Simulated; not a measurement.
# WS₂: Seebeck coefficient against doping

Tungstenite (WS₂) (space group R3m, No. 160); a = 3.131 Å and c = 17.899 Å. The bands were computed in the unnamed code with LDA on 18 × 18 × 18 k-points. Transport follows from them with one relaxation time τ for all states and with bands that stay as they are when carriers are added. The cell was relaxed with PBEsol.

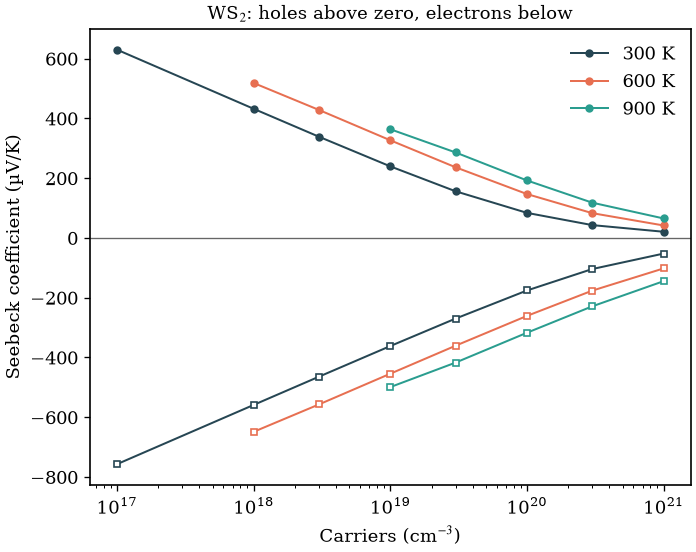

At 300 K and 10²⁰ carriers per cm³, S is 84 µV/K for holes and −176 µV/K for electrons. The density-of-states masses at 300 K, all valleys counted, are 0.62 m_e for holes and 1.7 m_e for electrons; the heavier side has the larger |S|. Between 10¹⁸ and 10¹⁹ cm⁻³ |S| of electrons falls by 197 µV/K, close to (k_B/e) ln 10 = 198 µV/K, the step per tenfold doping when carriers are few enough for Boltzmann statistics. From 10²⁰ to 10²¹ cm⁻³ |S| of electrons falls by only 123 µV/K; at the heavier doping the Fermi level lies 0.20 eV inside the band. Heating from 300 to 900 K raises |S| at every doping shown. Hot, lightly doped points are missing where electrons and holes conduct together: their S depends on the gap, and LDA tends to make it too small. The bands have no spin–orbit coupling, which in a crystal with W shifts and splits the band edges somewhat. WS₂ usually takes another structure.

Measured cost of this study's runs, whether or not they are used above (unnamed code, LDA+D4, WS2, 3 atoms, k-mesh 12×12×12, cutoff 420 eV), all on 2 threads of AMD EPYC 9R45 (Zen 5), shared host:

| run | dense mesh | runs | wall time |
| --- | --- | --- | --- |
| SCF | – | 1 | 2.4 s |
| SCF, dense-mesh levels and bands, from a saved state | 18×18×18 | 1 | 8 s |
| SCF and states at listed k-points, from a saved state | – | 3 | 2.5 to 3.8 s each |
